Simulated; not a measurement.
# Cu_i (void) (+2) in a 54-atom cell of LiF (Fm-3m), part 2 of 2

Wanted: the geometry of Cu_i (void) at charge +2 in LiF (Fm-3m), and the states that it brings. We take a cell of 54 host atoms with 1 Cu put in.

Plane-wave PAW DFT, PBEsol; relaxation and single points of a defect supercell at fixed charge in a uniform background.

So far: Starting point; Geometry, PBEsol.

## (2) Geometry, PBEsol (continued)

Level of this step: plane-wave PAW DFT, PBEsol; relaxation of all atoms of a defect supercell at fixed charge in a uniform background; PAW set soft_1.

Step by step:

| step | energy less that of the first step (eV) | largest force component (eV/Å) |
| --- | --- | --- |
| 1 | 0.0000 | 3.9116 |
| 2 | -2.8034 | 3.0101 |
| 3 | -5.8556 | 1.4521 |
| 4 | -7.0238 | 0.4113 |
| 5 | -7.2751 | 0.3998 |
| 6 | -7.2190 | 0.4952 |
| 7 | -7.3908 | 0.1167 |
| 8 | -7.3978 | 0.1159 |
| 9 | -7.4243 | 0.2713 |
| 10 | -7.4407 | 0.4344 |
| 11 | -7.5593 | 0.7074 |
| 12 | -7.7429 | 1.0045 |
| 13 | -7.9224 | 0.3385 |
| 14 | -7.9841 | 0.4962 |
| 15 | -8.0861 | 0.0781 |
| 16 | -8.0927 | 0.0861 |
| 17 | -8.0978 | 0.1326 |
| 18 | -8.1118 | 0.0850 |
| 19 | -8.1224 | 0.0210 |
| 20 | -8.1230 | 0.0083 |

Relaxation step 6 was tried and not accepted.

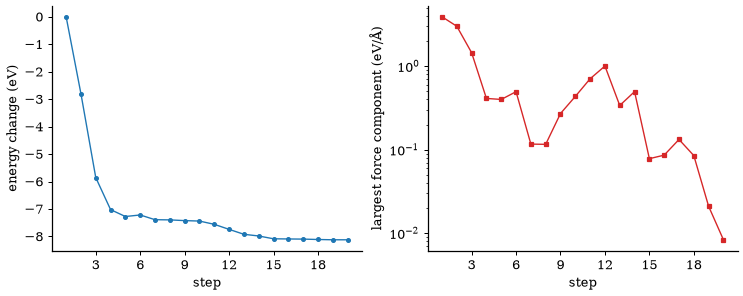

Energy and largest force along the relaxation.

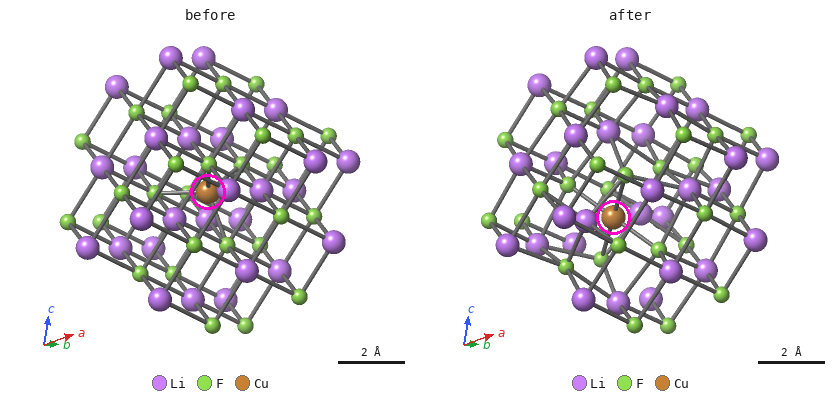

Before and after: the atoms that start within 5 Å of the centre. Cu55, which moves most, is ringed if it is among them.

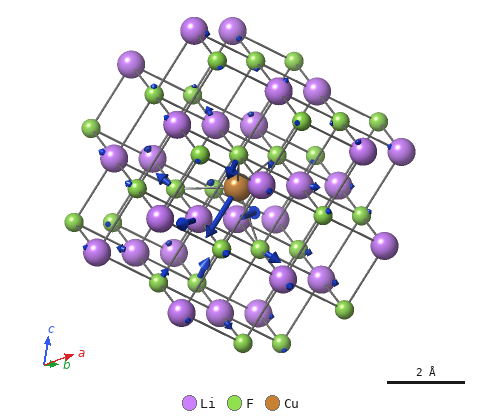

Displacements in the relaxation from the typed sites near the centre, exaggerated, the mean shift taken out; the longest in the cell stands for 0.98 Å.

The atoms that moved most (Å, from the sites as typed, ahead of the random displacement, the mean shift of all atoms taken out):

| atom | dx | dy | dz | length |
| --- | --- | --- | --- | --- |
| Cu55 | 0.000 | -0.983 | 0.000 | 0.983 |
| Li5 | 0.518 | 0.160 | 0.518 | 0.750 |
| Li17 | -0.518 | -0.124 | -0.518 | 0.743 |
| F40 | -0.124 | 0.477 | -0.124 | 0.508 |
| F12 | 0.124 | -0.441 | 0.124 | 0.474 |
| F54 | 0.262 | 0.018 | -0.262 | 0.371 |
| F16 | -0.262 | 0.018 | 0.262 | 0.371 |
| Li13 | 0.134 | 0.095 | -0.118 | 0.202 |

The largest force component ends at 0.0083 eV/Å, within the tolerance of 0.02 eV/Å. The energy fell by 8.12 eV, counted from the randomly displaced start.

Neighbours of Cu55 at the end:

| atom | distance (Å) |
| --- | --- |
| F16 | 1.787 |
| F54 | 1.787 |
| F12 | 1.981 |
| F40 | 1.982 |
| Li5 | 2.154 |
| Li17 | 2.154 |
| F18 | 2.307 |
| F52 | 2.307 |

## (3) Levels and charges at this geometry

Defect states can disperse in a cell of this size, so the energy is taken again at a 2×2×2 shifted mesh, on the relaxed structure. This run also reports how far each state near the gap is spread, and the spin density at the nuclei.

The sampling is now a 2×2×2 shifted mesh.

Contents of qp2_M1.point/input.yaml:

```yaml
crystal:
  checkpoint: "../qp2_M1.relax_smeared.run"
  host: checkpoint
total_charge: 2
basis:
  ecutwfc: 420
  xc_grid: 2
hamiltonian:
  xc: pbesol
  pseudopotentials: { kind: paw, paw: { folder: soft_1 }, xc_functional: pbe }
kpoints:
  mp_grid: { grid: [2, 2, 2], shift: [0.5, 0.5, 0.5] }
magnetization:
  spin_polarized: true
  initial_magnetization: 1
  spin_locking: { lock_magnetization: hard }
scf:
  occupations: { method: fermi_dirac, width: 0.01 }
  max_iter: 80
output:
  forces: true
  eigenvalues: true
  charged_corrections:
    epsilon: 2.09
    static_epsilon: 9.46
    defect_position: [0.083333, 0.75, 0.75]
  eigenstates: { localisation: true }
  populations: true
  efg: {}
  band_densities: [{ bands: [v1, v1] }, { bands: [c1, c1] }]
  write_density: true
  write_potential: true
  volumetric_format: npy
checkpoint:
  read: "../qp2_M1.relax_smeared.run"
  write: "../qp2_M1.point.run"
  compress: false
  write_wavefunctions: false
  write_every: 100000
```

On the command line:

```sh
> dft run input.yaml --threads 4 --pin off --max-ram 7536MiB --backend cpu --events-out ev --progress --plain --runs-dir out
```

Numbers of over 12 decimals in the logs are rounded to 6 here.

What it wrote:

```text
[...]
Warning: at least one further symmetry operation maps every atom of the structure, as the run holds it, onto an atom to within 2.52e-5 (fractional), and is not used: no operation is sought that the atoms, as the run holds them, miss by more than 2.00e-5, [...]
crystal.checkpoint: the structure is that of <dir>, a `relax` run, at its step 20: its result, under pbesol at a charge of 2 e; 55 atoms read, 0 with a starting moment; crystal.structure_sha256 for this input is
[...]
Crystal: 55 atoms, lattice volume = 434.138 Å³
Basis set: ecut = 420 eV, 8441 PW (Γ), exchange–correlation on 120×120×120 points (8 copies of the dense FFT grid, shifted against one another)
Bands: 199, of which v1, the nominal top of the filled ones, is band 144 counted from 1 (143 counted from 0)
Symmetry: 1 space group operations
[...]
k-points: 4 of 8 (time reversal used)
[...]
Stability of the state it starts from, as read at its close in the collinear treatment: not read negative (Ritz values of 1 − χ₀K, real part plus size of imaginary part, from 1.1 to 1.2, by its mixing steps under no symmetry); [...]
Starting moments: Σ|m| = 1 μB on 55 of 55 sites; this step starts from the density that it was given
[...]
iter 1 solved again at ethr=2.15e-6 eV; its pass at ethr=3.10e-3 eV (dr2=6.16e-3 eV) is discarded
[...]
SCF iter   8: F=-33770.812350 eV  HF=-33770.812350 eV  |F-HF|=8.38e-9  |Δ(HF+E_count)|=   4.32e-8  Δρ=1.64e-6 (↑1.32e-6 ↓1.64e-6)  dr2=2.34e-8  dr2_m=6.93e-10  M=1.000 μB ∫|m|=1.079 μB  ethr=2.56e-11  ⟨swp⟩=6.1  Hψ=6837  notcnv=0
SCF 1 converged in 8 iterations: F = -33770.812350 eV  dr2 = 2.34e-8
[...]
SCF converged after 8 iterations
[...]
Magnetization: 1.0000 μB (144.0000 up, 143.0000 down)
Absolute magnetization: 1.0683 μB (∫|ρ↑−ρ↓|, with the PAW one-centre terms)
[...]
Per-site moments (μB) at R_I (Å): [(4.969938872060541e-6, 0.797593), (0.000609198, 0.802165), (-0.000188869, 0.773988), [... 52 left out ...]
Free energy (F): -33770.812350 eV
[...]
Internal energy: -33770.812350 eV  (E = F + TS)
E sigma→0 (E₀):  -33770.812350 eV
Fermi energy:    3.373711 (↑ 6.146578, ↓ 3.373102) eV
[...]
--- Forces (eV/Å), atoms counted from 1 ---
  atom   1  Li    -0.00297812    -0.00412898     0.00314768
  atom   2  F     -0.00435725     0.01022301     0.00039095
  [... 2 atoms left out ...]
  atom   5  Li    -0.00742516    -0.01055577    -0.00740931
  [... 6 atoms left out ...]
  atom  12  F     -0.01663130     0.04153587    -0.01662526
  atom  13  Li    -0.01025817    -0.00478232     0.00400114
  [... 2 atoms left out ...]
  atom  16  F     -0.07664657    -0.00005843     0.07655728
  atom  17  Li     0.00853005     0.01039969     0.00847177
  atom  18  F      0.00998575     0.02763488     0.00987469
  [... 16 atoms left out ...]
  atom  35  Li     0.00394445    -0.00457174    -0.01021202
  [... 4 atoms left out ...]
  atom  40  F      0.01488947    -0.03795373     0.01470520
  [... 13 atoms left out ...]
  atom  54  F      0.07612853    -0.00016466    -0.07618237
  atom  55  Cu     0.00136438    -0.00435201     0.00074790
  max |Σ_I F_I| component: 6.44e-7 eV/Å
--- PAW observables at the nuclei: V_zz in 10²¹ V/m², potentials from the cell's mean, atoms counted from 1 ---
  [... 8 lines on atoms farther from the defect left out ...]
  atom   5  Li V_zz =    +0.401702   η = 0.4540   by run symmetry: allowed
            electrostatic potential = -167.160376 V   contact ρ = 93.340402 e/Å³   contact ρ_s (e/Å³): all electrons -0.005189, valence -0.005182
  [... 12 lines on atoms farther from the defect left out ...]
  atom  12  F  V_zz =    +8.723590   η = 0.1203   by run symmetry: allowed
[...]
atom  13  Li V_zz =    +0.081842   η = 0.1403   by run symmetry: allowed
[...]
atom  16  F  V_zz =    +9.961005   η = 0.1056   by run symmetry: allowed
[...]
atom  17  Li V_zz =    +0.401714   η = 0.4548   by run symmetry: allowed
[...]
atom  18  F  V_zz =    +2.576317   η = 0.1303   by run symmetry: allowed
[...]
atom  35  Li V_zz =    +0.081838   η = 0.1401   by run symmetry: allowed
[...]
atom  40  F  V_zz =    +8.717268   η = 0.1200   by run symmetry: allowed
[...]
atom  54  F  V_zz =    +9.960857   η = 0.1056   by run symmetry: allowed
[...]
atom  55  Cu V_zz =   -12.423065   η = 0.1949   by run symmetry: allowed
[...]
--- Charged-cell corrections in eV (Makov–Payne, q = +2.000 e, ε = 2.090 of the electrons, 9.460 with the ions) ---
[...]
E_corr1          = +5.256127  (monopole, q²α_M/2εL)
  F Makov-Payne    = n/a  (the rows are of the electrons' constant alone; dft place-levels tells what screens the charge)
[...]
--- Band table (eV; the first three rows and the last of 8) ---
[...]
[... further k-points left out ...]
--- Löwdin populations: 55 sites ---
  site symbol       q [e]    m [muB]
     0     Li      2.2142    -0.0000
     1      F      7.7134     0.0006
  [... 2 atoms left out ...]
     4     Li      2.2280    -0.0003
  [... 6 atoms left out ...]
    11      F      7.6218     0.0850
    12     Li      2.2211    -0.0003
  [... 2 atoms left out ...]
    15      F      7.5947     0.0968
    16     Li      2.2280    -0.0003
    17      F      7.6898     0.0056
  [... 16 atoms left out ...]
    34     Li      2.2211    -0.0003
  [... 4 atoms left out ...]
    39      F      7.6219     0.0849
  [... 13 atoms left out ...]
    53      F      7.5947     0.0968
    54     Cu     17.7484     0.6061
  spilling = 0.005648 (of n_electrons = 287.000000)
--- Band densities, each state counted as filled ---
  window                                       electrons  max residual (eV)  cut levels
  bands: [v1, v1]                    1.000000 + 1.000000             3.5e-4           0
  bands: [c1, c1]                    1.000000 + 1.000000             1.7e-4           0
```

Elapsed: 54 s, on 4 threads of Arm Neoverse V2, shared host; peak memory 2.1 GiB.

In the SCF lines HF is the Harris–Foulkes energy and dr2 the Hartree energy of the density residual, in eV; the loop may stop once dr2 is under the threshold and the program's other checks hold. Hψ counts applications of the Hamiltonian.

Under PBEsol at a 2×2×2 shifted mesh the largest force component on this structure is 0.08 eV/Å.

From eigenstates.tsv, first k-point; energies on the run's zero. The participation number counts the atoms that a state is spread over, of 55; bands count from 0.

| spin | band | energy (eV) | occupation | participation | largest share on | share |
| --- | --- | --- | --- | --- | --- | --- |
| down | 137 | 1.532 | 1.00 | 9.8 | F32 | 0.25 |
| down | 138 | 1.605 | 1.00 | 7.2 | F32 | 0.33 |
| down | 139 | 1.844 | 1.00 | 1.7 | Cu55 | 0.76 |
| down | 140 | 1.961 | 1.00 | 2.3 | Cu55 | 0.64 |
| down | 141 | 2.150 | 1.00 | 2.0 | Cu55 | 0.70 |
| down | 142 | 2.774 | 1.00 | 1.9 | Cu55 | 0.70 |
| down | 143 | 3.969 | 0.00 | 2.2 | Cu55 | 0.66 |
| down | 144 | 9.621 | 0.00 | 13.0 | Cu55 | 0.22 |
| down | 145 | 11.358 | 0.00 | 28.5 | Cu55 | 0.10 |
| down | 146 | 11.654 | 0.00 | 30.1 | F12 | 0.07 |
| down | 147 | 11.713 | 0.00 | 38.7 | Cu55 | 0.08 |
| up | 138 | 1.529 | 1.00 | 11.5 | F32 | 0.22 |
| up | 139 | 1.581 | 1.00 | 9.0 | F32 | 0.28 |
| up | 140 | 1.680 | 1.00 | 3.6 | Cu55 | 0.51 |
| up | 141 | 1.803 | 1.00 | 2.8 | Cu55 | 0.57 |
| up | 142 | 2.362 | 1.00 | 2.3 | Cu55 | 0.64 |
| up | 143 | 2.626 | 1.00 | 3.1 | Cu55 | 0.54 |
| up | 144 | 9.518 | 0.00 | 12.3 | Cu55 | 0.23 |
| up | 145 | 11.343 | 0.00 | 29.8 | Cu55 | 0.10 |
| up | 146 | 11.632 | 0.00 | 29.7 | F12 | 0.07 |
| up | 147 | 11.690 | 0.00 | 38.3 | Cu55 | 0.08 |
| up | 148 | 12.076 | 0.00 | 43.9 | Cu55 | 0.05 |

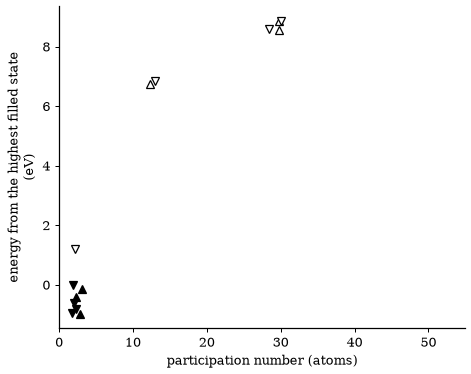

States next to the filling edge at the first k-point: energy against spread. Filled marks are occupied, open marks empty; triangles up and down are the spins.

Under PBEsol at the first k-point of a 2×2×2 shifted mesh, the highest filled state is spin down, spread over 2 of 55 atoms, and the lowest empty one, 1.19 eV above it, is spin down, spread over 2 of 55 atoms.

Löwdin populations of the atoms near the centre, and their excess over far atoms of the same element, which can also hold differences between inequivalent host sites (the log counts sites from 0):

| atom | distance from the centre (Å) | electrons | excess |
| --- | --- | --- | --- |
| Cu55 | 0.98 | 17.748 | - |
| F12 | 1.37 | 7.622 | -0.092 |
| F18 | 1.64 | 7.690 | -0.024 |
| Li13 | 1.93 | 2.221 | 0.007 |
| Li35 | 1.94 | 2.221 | 0.007 |
| F54 | 2.03 | 7.595 | -0.119 |
| F16 | 2.05 | 7.595 | -0.119 |
| Li5 | 2.30 | 2.228 | 0.014 |

The largest moments in the atoms' spheres: Cu55 0.65, F12 0.07, F40 0.07, F16 0.07, F54 0.07, F32 0.01 μB.

Contact couplings A = (2/3) μ0 ge μB gN μN ρs / (2S h), for each element's most abundant magnetic isotope:

| atom | isotope | distance from the centre (Å) | contact spin density (e/Å³) | A (MHz) |
| --- | --- | --- | --- | --- |
| F12 | 19F | 1.37 | 0.309 | 192.8 |
| F40 | 19F | 2.81 | 0.309 | 192.6 |
| F16 | 19F | 2.05 | 0.233 | 145.4 |
| F54 | 19F | 2.03 | 0.233 | 145.4 |
| Cu55 | 63Cu | 0.98 | -0.597 | -105.0 |
| F32 | 19F | 4.35 | 0.0333 | 20.8 |
| Li5 | 7Li | 2.30 | -0.00519 | -1.3 |
| Li17 | 7Li | 2.43 | -0.00519 | -1.3 |
| F6 | 19F | 4.33 | 0.00191 | 1.2 |
| F46 | 19F | 5.12 | 0.00191 | 1.2 |

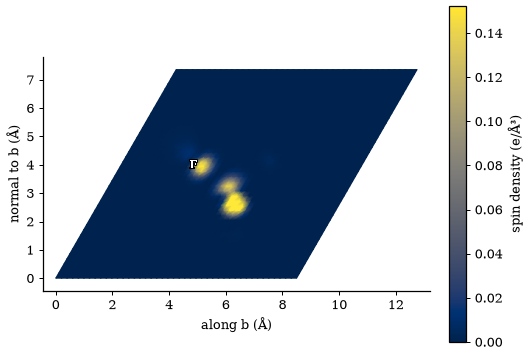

Spin density in the bc plane at fractional x = 0.083, through the centre, with atoms of F within 0.45 Å of it.

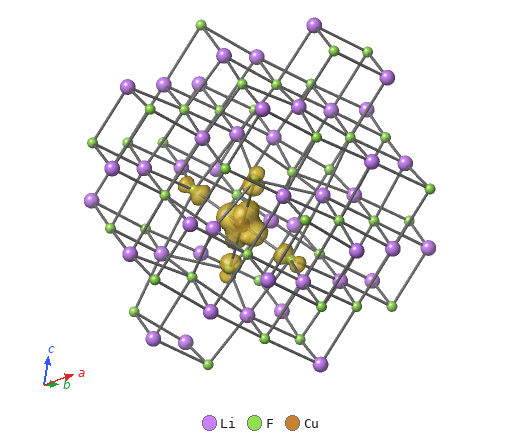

Surface of spin density = 0.11 e/Å³, which holds about 70 % of the integral of its size. Atoms within 5.5 Å of the centre are drawn.

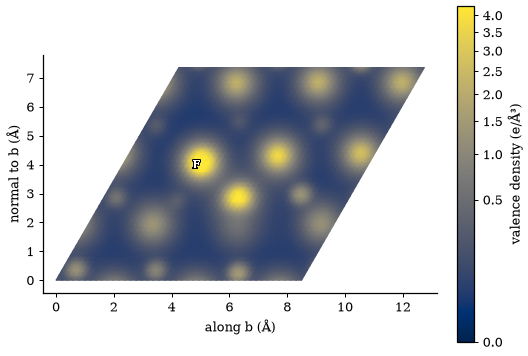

Valence density in the bc plane at fractional x = 0.083, through the centre, with atoms of F within 0.45 Å of it. It is the smooth field of the valence electrons, not physical close to the nuclei. The colour scale is stretched toward low values.

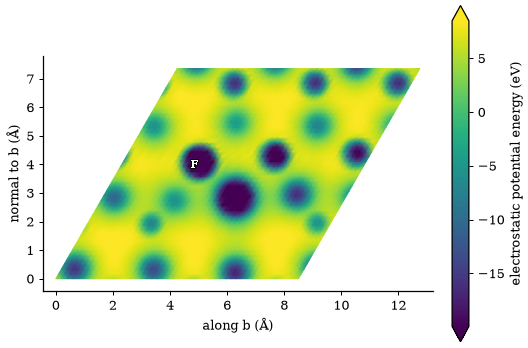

Electrostatic potential energy in the bc plane at fractional x = 0.083, through the centre, with atoms of F within 0.45 Å of it. With pseudopotentials it is smooth inside the atoms' cores, unlike the true potential.

From the caveats of place-levels on the PBEsol run of this state at a 2×2×2 shifted mesh, each cut to its opening words:

- charge +2 (1 μB): it parts from the run at its places by a charge that spreads by about 1.6 Å along one vector (1.2 Å or more is wide), by its potential at epsilon 2.09, taken [...]
- charge +2 (1 μB): its displacements don't fall off away from the defect: farther atoms stand 0.064 Å off the host's places

## (4) Outcome

```
charge                                                                 : +2
total moment                                                           : 1.00 μB, locked in the input
energy gained in the first finished relaxation of this state as set up : 8.12 eV, from the start as set up
largest displacement from the places given at the start                : 0.98 Å
neighbours of Cu55                                                     : F 1.79, F 1.79, F 1.98, F 1.98, Li 2.15, Li 2.15 Å
correction by place-levels, image charge and alignment (PBEsol)        : 2.21 eV
highest filled state at the first k-point                              : spin down, spread over 2 of 55 atoms
lowest empty state at the first k-point                                : 1.19 eV above it, spin down, spread over 2 of 55 atoms
largest moment in an atom's sphere                                     : 0.65 μB on Cu55
largest contact hyperfine coupling                                     : 193 MHz (19F, F12)
```

What this shows: At charge +2 the cell relaxes by 8.12 eV from its start (a figure that depends in part on that start) in its first finished relaxation; after the last one (PBEsol) atoms stand up to 0.98 Å from the places given at the start; at the first k-point the highest filled state is spread over 2 of 55 atoms and the lowest empty one lies 1.19 eV above it. place-levels (PBEsol) holds charge +2 at 1 μB, and puts (+2/+1) at 1.74 eV above the valence top, with a gap of 9.06 eV. The energy fell by 8.123 eV from the randomly displaced start; against the sites as typed, Cu55 ends farthest off, by 0.98 Å, once the mean shift is taken out. Cu55 ends 0.98 Å from where it was put, so the defect's name tells the start alone. Against a neutral run at the same places, place-levels reads the difference in charge as wide (1.59 Å where it is widest against the cell, wide from 1.20 Å); the carrier so read can be that of either run. Fixed occupations did not converge here, and a width of 0.01 eV did. What this leaves open: the images are only 8.5 Å apart; PBEsol makes the gap too small and tends to spread out bound carriers.

[Logs are printed without paths, hosts, clocks, repeated set-up lines and the standing remarks that a program may print on its own settings, such as how far it seeks lower states.]

[Hosts, paths, dates, database ids (printed as entryN), source tags and the programs' standing remarks are cut or masked in the printed files.]

[A defect's name tells the site on which it was built; relaxed atoms can leave that site.]

[For some hosts the program warned that the k-mesh of the response run may be too coarse for force constants and the static dielectric constant; such warnings are not shown here.]
